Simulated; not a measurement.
# SrO: the best doping with electrons

SrO (space group P6₃/mmc, No. 194), with a = 4.189 Å and c = 5.050 Å, at 600 K. The bands were computed in the unnamed code with r²SCAN on 15 × 15 × 10 k-points. The curves assume rigid bands and one relaxation time τ for all carriers. The cell was relaxed with LDA.

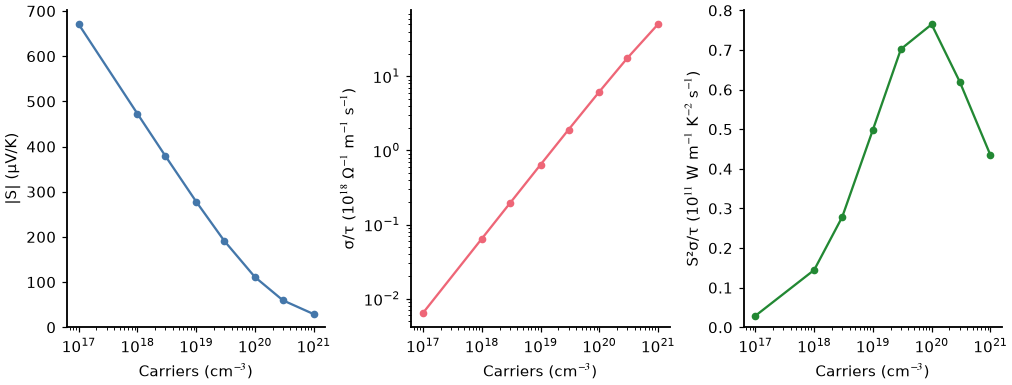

|S| falls with doping while the conductivity rises, so their combination S²σ has a best doping. Of the dopings shown, 10²⁰ cm⁻³ gives the largest S²σ/τ, 7.65 × 10¹⁰ W m⁻¹ K⁻² s⁻¹, with |S| = 111 µV/K. To turn this into a power factor one needs τ, which these bands don't give: with τ = 10 fs it would be 7.6 µW cm⁻¹ K⁻². Dopants may not dissolve in such amounts. SrO normally takes another structure (Fm3̄m).

Wall times in the study that this comes from, which may hold more runs than are used here (unnamed code, r2SCAN, SrO, 4 atoms, k-mesh 9×9×6, cutoff 500 eV), all on 2 threads of Intel Xeon 6975P-C (Granite Rapids), shared host:

| run | dense mesh | wall time |
| --- | --- | --- |
| SCF | – | 3.3 s |
| SCF, dense-mesh levels and bands, from a saved state | 15×15×10 | 8.3 s |
| SCF and states at listed k-points, from a saved state | – | 8.4 s |
